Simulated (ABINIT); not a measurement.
Two runs on BN (P6_3/mmc).

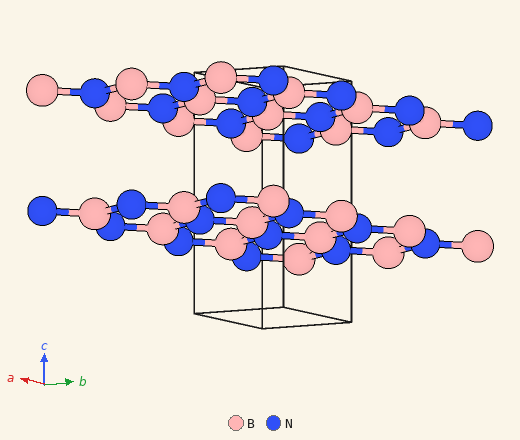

The structure (boron pink, nitrogen blue). 4×3×1 cells are drawn.

The structure is hexagonal, space group P6_3/mmc (No. 194). Conventional cell: a = 2.504 Å, b = 2.504 Å, c = 6.661 Å, α = 90.00°, β = 90.00°, γ = 120.00°. Nearest to B lie 3 N at 1.45 Å. N has 3 B at 1.45 Å nearest. Farther neighbours and most contacts between anions are not listed.

```
B N
1.0
     2.50399    0.00000    0.00000
    -1.25199    2.16852    0.00000
     0.00000    0.00000    6.66120
B N
2 2
Direct
  0.33333 0.66667 0.25000
  0.66667 0.33333 0.75000
  0.33333 0.66667 0.75000
  0.66667 0.33333 0.25000
```

The cell and positions come from the Crystallography Open Database and are kept as given unless a step says otherwise.

The first (ABINIT, G0W0 on PBE, norm-conserving files, 6×6×4 mesh, 115 bands, screening to 190.5 eV, Godby-Needs plasmon pole) moved the gap on the mesh from 4.31 eV to 5.77 eV.

What gap does the second give (ABINIT, G0W0 on PBE, norm-conserving files, 6×6×4 mesh, 115 bands, screening to 190.5 eV, Engel-Farid plasmon pole)?

5.85 eV, that is +0.08 eV from the first. These two treatments agree here; that need not hold for other pole counts or grids.

In the G0W0 run levels were corrected at 3 k points alone, so a gap called «on the mesh» is the least over those, and an edge elsewhere would be missed.

The 6×6×4 mesh is coarse for this cell, which bears on the long-range parts of exchange and screening.

Wall times in the study that this comes from, which may hold more runs than are used here (ABINIT, PBE, BN, 4 atoms, k-mesh 6×6×4, cutoff 36 Ha), all on 8 MPI ranks of Arm Neoverse V1, shared host:

| run | bands | screening cutoff | frequencies | runs | wall time |
| --- | --- | --- | --- | --- | --- |
| states at fixed density | 123 | – | – | 1 | 39 s |
| screening | 115 | 7 Ha | plasmon pole | 1 | 50 s |
| G0W0 self-energy | 115 | 7 Ha | plasmon pole | 2 | 7.1 to 15 s each |

Each time is that of one step. Some steps read the files of earlier runs, which need not all be listed here.

[Paths, hosts, dates, memory and timing lines, banners, echoed tables and standing remarks are left out of the program output.]

[Logs are printed without paths, hosts, clocks, repeated set-up lines and the standing remarks that a program may print on its own settings, such as how far it seeks lower states.]

[Runs of the session that timed out or met a known fault of the program may be left out.]

[Hosts, paths, dates, database ids (printed as entryN), source tags and the programs' standing remarks are cut or masked in the printed files.]

[G0W0 gaps are taken among the corrected bands and points alone; a level outside them can change the order at an edge.]

[Where the unnamed code stands beside ABINIT at settings called matched, ABINIT's density can come from a denser mesh and the files from another edition; pairs whose starting gaps differed by over 0.03 eV were left out, so agreement reads better than it is.]
